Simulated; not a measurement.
# Run report: CH$_{9}$GeN$_{3}$, molecular dynamics (part 1 of 2)

CH$_{9}$GeN$_{3}$, SMILES [CH3][Ge]([NH2])([NH2])[NH2], computed with RKS revPBE-d3bjatm/def2-SVP.

The geometry comes from this level: PBE0-D4/def2-TZVP. Figures and captions count atoms from 1; the log counts them from 0 in places.

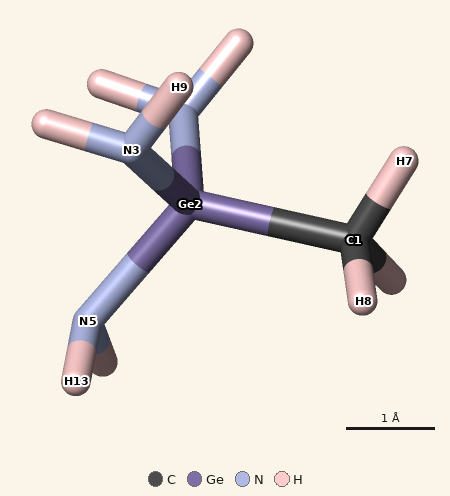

*The input geometry (stick view, seen at a tilt; atoms are numbered from 1 in the order of the input). Sticks mark near contacts.*

Bond lengths as drawn: C–Ge 1.95 Å, C–H 1.09 Å, Ge–N 1.83 to 1.84 Å and H–N 1.01 Å.

**Input**
```yaml
crystal:
  periodic: [false, false, false]
  atoms:
    - {symbol: C, position_ang: [-1.638139, 0.709702, 0.163268]}
    - {symbol: Ge, position_ang: [0.142892, -0.046818, -0.044537]}
    - {symbol: N, position_ang: [1.197822, 0.703388, 1.263033]}
    - {symbol: N, position_ang: [-0.060977, -1.872561, -0.146656]}
    - {symbol: N, position_ang: [1.103470, 0.312556, -1.559303]}
    - {symbol: H, position_ang: [-2.286190, 0.366226, -0.643755]}
    - {symbol: H, position_ang: [-2.081007, 0.405540, 1.114329]}
    - {symbol: H, position_ang: [-1.585894, 1.798737, 0.140424]}
    - {symbol: H, position_ang: [0.816844, 0.683108, 2.198084]}
    - {symbol: H, position_ang: [2.146981, 0.357429, 1.286141]}
    - {symbol: H, position_ang: [-0.635697, -2.289866, 0.571225]}
    - {symbol: H, position_ang: [0.805370, -2.388028, -0.216527]}
    - {symbol: H, position_ang: [1.356292, 1.281764, -1.684177]}
    - {symbol: H, position_ang: [0.705132, -0.050277, -2.412848]}
basis:
  gaussian: {orbitals: def2-SVP}
hamiltonian: {xc: {name: revPBE}, dispersion: d3bjatm}
md: {timestep: 1 fs, n_steps: 50, ensemble: nvt_nose_hoover, temperature: 300, initial_velocities: maxwell_boltzmann, seed: 142}
```

Launched with:
```bash
dft run in.yaml --threads 4 --pin off --events-out ev --progress --plain --max-ram 11315MiB
```

**What the program printed**
```
Functional definition: revPBE
  name "revPBE"
  cite "Zhang & Yang, Phys. Rev. Lett. 80, 890 (1998) doi:10.1103/PhysRevLett.80.890"
  cite "Perdew, Burke & Ernzerhof, Phys. Rev. Lett. 77, 3865 (1996) doi:10.1103/PhysRevLett.77.3865"
  parameter kappa = 1.245
  parameter beta = 0.06672455060314922
  exchange = pbe_x(kappa = kappa, mu = beta*pi^2/3)
  correlation = pbe_c(beta = beta)
1547 factors; their error is unknown
mean field evaluation 1: about -62131.3099 eV, gradient 1.1e2 eV
mean field evaluation 2: about -62086.5958 eV, gradient 1.7e2 eV
mean field evaluation 4: about -62155.4252 eV, gradient 1.4e1 eV
mean field evaluation 8: about -62155.9016 eV, gradient 2.4e-1 eV
mean field evaluation 16: about -62155.8189 eV, gradient 2.7e-4 eV
mean field -62155.81894060 eV, -2284.1842153397 hartree, gradient 2.9e-5 eV, S^2 0.000000; 0 other end points of the search recorded, 0 dependent functions left out
the calculation of the forces begins
reference -62155.81899246 eV, -2284.1842172457 hartree; 34, 34 occupied and 99, 99 virtual orbitals, 1547 factors
md step     0: t =     0.00 fs  T =   300.0 K  F+E_penalty+E_count = -62156.51834429 eV  E_kin = 0.465336 eV  conserved = -62156.05300829 eV  (29 SCF iters)
these checks for a lower state are left out or cut short: starts, cluster_reference, orbital_swaps, neighbouring_geometries, increment
1547 factors; their error is unknown
mean field -62155.75757118 eV, -2284.1819600551 hartree, gradient 7.8e-6 eV, S^2 0.000000; 0 other end points of the search recorded, 0 dependent functions left out
the calculation of the forces begins
reference -62155.75762325 eV, -2284.1819619687 hartree; 34, 34 occupied and 99, 99 virtual orbitals, 1547 factors
md step     1: t =     1.00 fs  T =   264.9 K  F+E_penalty+E_count = -62156.45800962 eV  E_kin = 0.410822 eV  conserved = -62156.04718905 eV  (31 SCF iters, 3 dispersion substeps)
[... from here on the SCF iterations and repeated set-up lines of each step are left out, up to the last step ...]
md step     2: t =     2.00 fs  T =   224.7 K  F+E_penalty+E_count = -62156.39108091 eV  E_kin = 0.348488 eV  conserved = -62156.04260410 eV  (31 SCF iters, 3 dispersion substeps)
md step     3: t =     3.00 fs  T =   217.3 K  F+E_penalty+E_count = -62156.38291235 eV  E_kin = 0.337017 eV  conserved = -62156.04593207 eV  (31 SCF iters, 3 dispersion substeps)
md step     4: t =     4.00 fs  T =   219.5 K  F+E_penalty+E_count = -62156.39004175 eV  E_kin = 0.340438 eV  conserved = -62156.04968404 eV  (31 SCF iters, 3 dispersion substeps)
md step     5: t =     5.00 fs  T =   196.5 K  F+E_penalty+E_count = -62156.35445468 eV  E_kin = 0.304861 eV  conserved = -62156.04973253 eV  (31 SCF iters, 3 dispersion substeps)
md step     6: t =     6.00 fs  T =   146.7 K  F+E_penalty+E_count = -62156.27366729 eV  E_kin = 0.227535 eV  conserved = -62156.04633863 eV  (31 SCF iters, 3 dispersion substeps)
md step     7: t =     7.00 fs  T =   103.7 K  F+E_penalty+E_count = -62156.20216382 eV  E_kin = 0.160795 eV  conserved = -62156.04164357 eV  (31 SCF iters, 3 dispersion substeps)
md step     8: t =     8.00 fs  T =   105.6 K  F+E_penalty+E_count = -62156.20677651 eV  E_kin = 0.163727 eV  conserved = -62156.04340327 eV  (31 SCF iters, 3 dispersion substeps)
md step     9: t =     9.00 fs  T =   135.8 K  F+E_penalty+E_count = -62156.26059060 eV  E_kin = 0.210708 eV  conserved = -62156.05035166 eV  (31 SCF iters, 3 dispersion substeps)
md step    10: t =    10.00 fs  T =   141.5 K  F+E_penalty+E_count = -62156.26914610 eV  E_kin = 0.219517 eV  conserved = -62156.05025418 eV  (31 SCF iters, 3 dispersion substeps)
md step    11: t =    11.00 fs  T =   119.5 K  F+E_penalty+E_count = -62156.23010124 eV  E_kin = 0.185378 eV  conserved = -62156.04551654 eV  (31 SCF iters, 3 dispersion substeps)
md step    12: t =    12.00 fs  T =   108.0 K  F+E_penalty+E_count = -62156.21034385 eV  E_kin = 0.167475 eV  conserved = -62156.04383030 eV  (31 SCF iters, 3 dispersion substeps)
md step    13: t =    13.00 fs  T =   125.4 K  F+E_penalty+E_count = -62156.23840438 eV  E_kin = 0.194560 eV  conserved = -62156.04500241 eV  (31 SCF iters, 3 dispersion substeps)
md step    14: t =    14.00 fs  T =   159.5 K  F+E_penalty+E_count = -62156.29405803 eV  E_kin = 0.247365 eV  conserved = -62156.04811601 eV  (30 SCF iters, 3 dispersion substeps)
md step    15: t =    15.00 fs  T =   182.0 K  F+E_penalty+E_count = -62156.33009031 eV  E_kin = 0.282378 eV  conserved = -62156.04947861 eV  (31 SCF iters, 3 dispersion substeps)
md step    16: t =    16.00 fs  T =   183.0 K  F+E_penalty+E_count = -62156.32806294 eV  E_kin = 0.283870 eV  conserved = -62156.04634815 eV  (31 SCF iters, 3 dispersion substeps)
md step    17: t =    17.00 fs  T =   186.1 K  F+E_penalty+E_count = -62156.33059370 eV  E_kin = 0.288736 eV  conserved = -62156.04442988 eV  (31 SCF iters, 3 dispersion substeps)
md step    18: t =    18.00 fs  T =   204.7 K  F+E_penalty+E_count = -62156.36232095 eV  E_kin = 0.317577 eV  conserved = -62156.04778135 eV  (30 SCF iters, 3 dispersion substeps)
md step    19: t =    19.00 fs  T =   217.8 K  F+E_penalty+E_count = -62156.38237918 eV  E_kin = 0.337865 eV  conserved = -62156.04807558 eV  (31 SCF iters, 3 dispersion substeps)
md step    20: t =    20.00 fs  T =   223.4 K  F+E_penalty+E_count = -62156.38756200 eV  E_kin = 0.346582 eV  conserved = -62156.04510909 eV  (31 SCF iters, 3 dispersion substeps)
md step    21: t =    21.00 fs  T =   238.6 K  F+E_penalty+E_count = -62156.41298402 eV  E_kin = 0.370117 eV  conserved = -62156.04761014 eV  (31 SCF iters, 3 dispersion substeps)
md step    22: t =    22.00 fs  T =   245.8 K  F+E_penalty+E_count = -62156.42613391 eV  E_kin = 0.381254 eV  conserved = -62156.05028280 eV  (31 SCF iters, 3 dispersion substeps)
md step    23: t =    23.00 fs  T =   224.8 K  F+E_penalty+E_count = -62156.39007686 eV  E_kin = 0.348702 eV  conserved = -62156.04743389 eV  (30 SCF iters, 3 dispersion substeps)
md step    24: t =    24.00 fs  T =   195.4 K  F+E_penalty+E_count = -62156.34093499 eV  E_kin = 0.303079 eV  conserved = -62156.04451831 eV  (31 SCF iters, 3 dispersion substeps)
md step    25: t =    25.00 fs  T =   183.0 K  F+E_penalty+E_count = -62156.32156085 eV  E_kin = 0.283881 eV  conserved = -62156.04490672 eV  (30 SCF iters, 3 dispersion substeps)
md step    26: t =    26.00 fs  T =   187.3 K  F+E_penalty+E_count = -62156.32954566 eV  E_kin = 0.290487 eV  conserved = -62156.04686200 eV  (31 SCF iters, 3 dispersion substeps)
md step    27: t =    27.00 fs  T =   187.6 K  F+E_penalty+E_count = -62156.33253872 eV  E_kin = 0.290972 eV  conserved = -62156.04997658 eV  (31 SCF iters, 3 dispersion substeps)
md step    28: t =    28.00 fs  T =   159.1 K  F+E_penalty+E_count = -62156.28677199 eV  E_kin = 0.246710 eV  conserved = -62156.04905487 eV  (30 SCF iters, 3 dispersion substeps)
md step    29: t =    29.00 fs  T =   115.4 K  F+E_penalty+E_count = -62156.21182943 eV  E_kin = 0.179034 eV  conserved = -62156.04226991 eV  (30 SCF iters, 3 dispersion substeps)
md step    30: t =    30.00 fs  T =   108.9 K  F+E_penalty+E_count = -62156.20076219 eV  E_kin = 0.168942 eV  conserved = -62156.04171095 eV  (31 SCF iters, 3 dispersion substeps)
md step    31: t =    31.00 fs  T =   144.2 K  F+E_penalty+E_count = -62156.26150465 eV  E_kin = 0.223688 eV  conserved = -62156.04820479 eV  (31 SCF iters, 3 dispersion substeps)
md step    32: t =    32.00 fs  T =   168.9 K  F+E_penalty+E_count = -62156.30201086 eV  E_kin = 0.261951 eV  conserved = -62156.05108844 eV  (30 SCF iters, 3 dispersion substeps)
md step    33: t =    33.00 fs  T =   154.1 K  F+E_penalty+E_count = -62156.27548951 eV  E_kin = 0.239012 eV  conserved = -62156.04819085 eV  (31 SCF iters, 3 dispersion substeps)
md step    34: t =    34.00 fs  T =   124.7 K  F+E_penalty+E_count = -62156.22425584 eV  E_kin = 0.193411 eV  conserved = -62156.04317126 eV  (31 SCF iters, 3 dispersion substeps)
md step    35: t =    35.00 fs  T =   125.5 K  F+E_penalty+E_count = -62156.22345976 eV  E_kin = 0.194598 eV  conserved = -62156.04176340 eV  (30 SCF iters, 3 dispersion substeps)
md step    36: t =    36.00 fs  T =   166.0 K  F+E_penalty+E_count = -62156.29122380 eV  E_kin = 0.257468 eV  conserved = -62156.04735589 eV  (31 SCF iters, 3 dispersion substeps)
md step    37: t =    37.00 fs  T =   198.2 K  F+E_penalty+E_count = -62156.34582255 eV  E_kin = 0.307388 eV  conserved = -62156.05293376 eV  (30 SCF iters, 3 dispersion substeps)
md step    38: t =    38.00 fs  T =   179.1 K  F+E_penalty+E_count = -62156.31112784 eV  E_kin = 0.277863 eV  conserved = -62156.04871916 eV  (30 SCF iters, 3 dispersion substeps)
md step    39: t =    39.00 fs  T =   141.7 K  F+E_penalty+E_count = -62156.24556979 eV  E_kin = 0.219838 eV  conserved = -62156.04201994 eV  (31 SCF iters, 3 dispersion substeps)
md step    40: t =    40.00 fs  T =   138.6 K  F+E_penalty+E_count = -62156.24176330 eV  E_kin = 0.214917 eV  conserved = -62156.04388802 eV  (31 SCF iters, 3 dispersion substeps)
md step    41: t =    41.00 fs  T =   160.7 K  F+E_penalty+E_count = -62156.27902577 eV  E_kin = 0.249244 eV  conserved = -62156.04765602 eV  (31 SCF iters, 3 dispersion substeps)
md step    42: t =    42.00 fs  T =   174.7 K  F+E_penalty+E_count = -62156.30016559 eV  E_kin = 0.270963 eV  conserved = -62156.04803588 eV  (30 SCF iters, 3 dispersion substeps)
md step    43: t =    43.00 fs  T =   171.4 K  F+E_penalty+E_count = -62156.29315276 eV  E_kin = 0.265868 eV  conserved = -62156.04713314 eV  (30 SCF iters, 3 dispersion substeps)
md step    44: t =    44.00 fs  T =   160.2 K  F+E_penalty+E_count = -62156.27298052 eV  E_kin = 0.248530 eV  conserved = -62156.04529651 eV  (30 SCF iters, 3 dispersion substeps)
md step    45: t =    45.00 fs  T =   159.3 K  F+E_penalty+E_count = -62156.26933002 eV  E_kin = 0.247105 eV  conserved = -62156.04405852 eV  (31 SCF iters, 3 dispersion substeps)
md step    46: t =    46.00 fs  T =   175.9 K  F+E_penalty+E_count = -62156.29713142 eV  E_kin = 0.272798 eV  conserved = -62156.04722869 eV  (30 SCF iters, 3 dispersion substeps)
md step    47: t =    47.00 fs  T =   186.2 K  F+E_penalty+E_count = -62156.31395241 eV  E_kin = 0.288793 eV  conserved = -62156.04922918 eV  (30 SCF iters, 3 dispersion substeps)
md step    48: t =    48.00 fs  T =   179.9 K  F+E_penalty+E_count = -62156.29839262 eV  E_kin = 0.279058 eV  conserved = -62156.04461597 eV  (31 SCF iters, 3 dispersion substeps)
md step    49: t =    49.00 fs  T =   187.1 K  F+E_penalty+E_count = -62156.30833520 eV  E_kin = 0.290225 eV  conserved = -62156.04463219 eV  (31 SCF iters, 3 dispersion substeps)
these checks for a lower state are left out or cut short: starts, cluster_reference, orbital_swaps, neighbouring_geometries, increment
1547 factors; their error is unknown
mean field -62155.65319432 eV, -2284.1781242764 hartree, gradient 9.9e-6 eV, S^2 0.000000; 0 other end points of the search recorded, 0 dependent functions left out
the calculation of the forces begins
reference -62155.65324658 eV, -2284.1781261970 hartree; 34, 34 occupied and 99, 99 virtual orbitals, 1547 factors
1547 factors; their error is unknown
mean field evaluation 416: about -62154.5074 eV, gradient 2.2e1 eV
mean field -62155.65319432 eV, -2284.1781242764 hartree, gradient 1.1e-5 eV, S^2 0.000000; 1 other end points of the search recorded, 0 dependent functions left out
the calculation of the forces begins
reference -62155.65324658 eV, -2284.1781261970 hartree; 34, 34 occupied and 99, 99 virtual orbitals, 1547 factors
md step    50: t =    50.00 fs  T =   206.8 K  F+E_penalty+E_count = -62156.34211909 eV  E_kin = 0.320848 eV  conserved = -62156.04915151 eV  (30 SCF iters, 3 dispersion substeps)
```

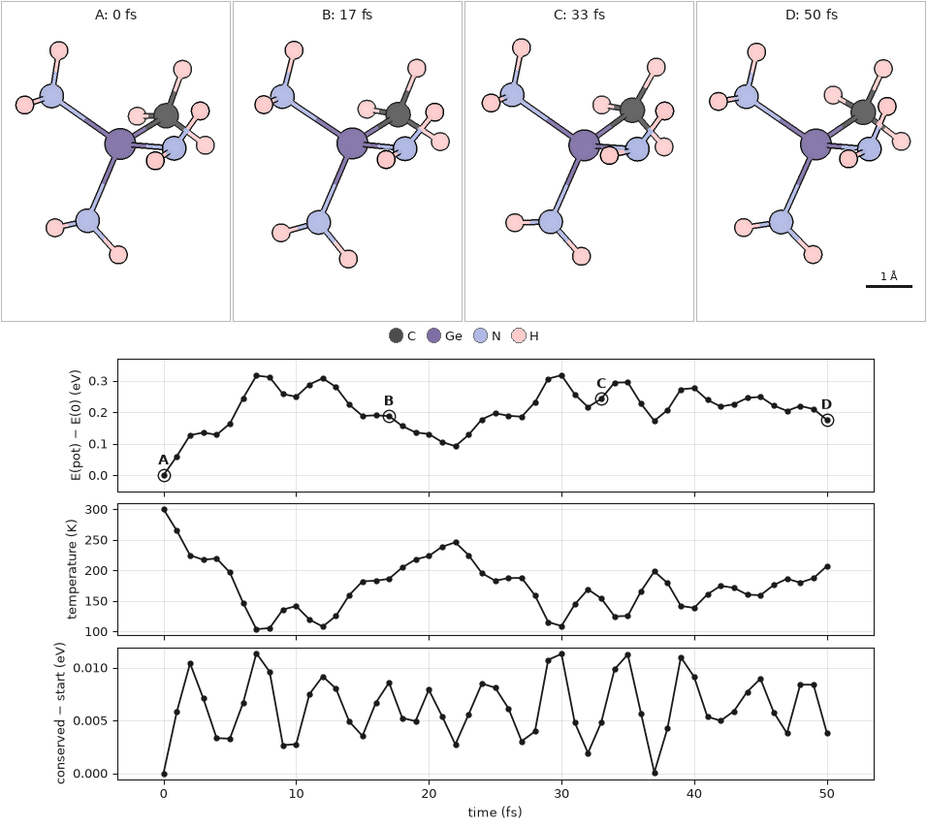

*Frames of the molecular dynamics (ball-and-stick, seen at a tilt) above the curves, on which the letters mark them.*

The trajectory kept here has 51 frames over 50 fs. The temperature starts at 300 K, ranges from 104 to 300 K and averages 163 K over the second half. The potential energy ends 0.176 eV above its first value. The conserved quantity stays within 0.011 eV. After an unweighted best fit of the last frame on the first, the root-mean-square displacement is 0.18 Å, and H6 has moved furthest (0.36 Å).

```
Total energy: -62156.34217135 eV, -2284.2034437151 hartree
Atom 0 at    -1.713433     0.712280     0.213239 Å, force    -0.309356    -0.089203     0.885384 eV/Å
Atom 1 at     0.133377    -0.030760    -0.055346 Å, force     0.430481     0.053307    -0.956483 eV/Å
Atom 2 at     1.222645     0.701609     1.262062 Å, force     0.495785    -0.086122     0.224291 eV/Å
Atom 3 at    -0.049075    -1.877892    -0.162550 Å, force     0.655374    -0.351043    -0.443872 eV/Å
Atom 4 at     1.200103     0.279146    -1.558619 Å, force    -0.434817    -0.781102    -0.037134 eV/Å
Atom 5 at    -2.499158     0.122909    -0.322511 Å, force     0.411175     0.183375    -0.122099 eV/Å
Atom 6 at    -1.894090     0.452441     1.312400 Å, force    -0.002716     0.562978    -0.737773 eV/Å
Atom 7 at    -1.898522     1.827541     0.041657 Å, force     0.452169    -1.083511     0.203478 eV/Å
Atom 8 at     0.781092     0.476372     2.152842 Å, force    -0.069928     0.135916     0.581532 eV/Å
Atom 9 at     2.178025     0.279051     1.317768 Å, force    -0.686145     0.201244    -0.294288 eV/Å
Atom 10 at    -0.682845    -2.216162     0.545265 Å, force    -0.460048    -0.509647     0.526333 eV/Å
Atom 11 at     0.814215    -2.475247    -0.156527 Å, force    -0.697956     0.769050     0.088745 eV/Å
Atom 12 at     1.314420     1.274837    -1.712699 Å, force     0.095300     0.477768    -0.396750 eV/Å
Atom 13 at     0.858341    -0.201805    -2.417061 Å, force     0.120682     0.516988     0.478636 eV/Å
Dipole moment:    -0.149430    -0.155861     0.193969 e Å
```

**Trajectory as extended XYZ (Å, eV, eV/Å), 15 of the 51 frames kept, from step=0 to step=50**
```
14
Properties=species:S:1:pos:R:3:forces:R:3 step=0 time_fs=0.0 energy=-62156.51834 temperature=300.0
C    -1.6381    0.7097    0.1633    0.1851  -0.0838  -0.0103
Ge    0.1429   -0.0468   -0.0445   -0.0539   0.0108   0.0284
N     1.1978    0.7034    1.2630   -0.0980   0.5263  -0.2888
N    -0.0610   -1.8726   -0.1467   -0.2996   0.1094  -0.5180
N     1.1035    0.3126   -1.5593    0.3992  -0.3227   0.2338
H    -2.2862    0.3662   -0.6438   -0.3453  -0.1808  -0.4149
H    -2.0810    0.4055    1.1143   -0.2396  -0.1546   0.4967
H    -1.5859    1.7987    0.1404    0.0203   0.5688  -0.0042
H     0.8168    0.6831    2.1981   -0.2490  -0.0306   0.6199
H     2.1470    0.3574    1.2861    0.6117  -0.2553   0.0311
H    -0.6357   -2.2899    0.5712   -0.3687  -0.2742   0.4882
H     0.8054   -2.3880   -0.2165    0.5728  -0.3342  -0.0122
H     1.3563    1.2818   -1.6842    0.1418   0.6389  -0.0901
H     0.7051   -0.0503   -2.4128   -0.2769  -0.2179  -0.5595
```

The run behind this (14 atoms in its input) took 84 s (wall time) on 4 threads of Arm Neoverse V2. The host was shared with other jobs. The program was a development build.
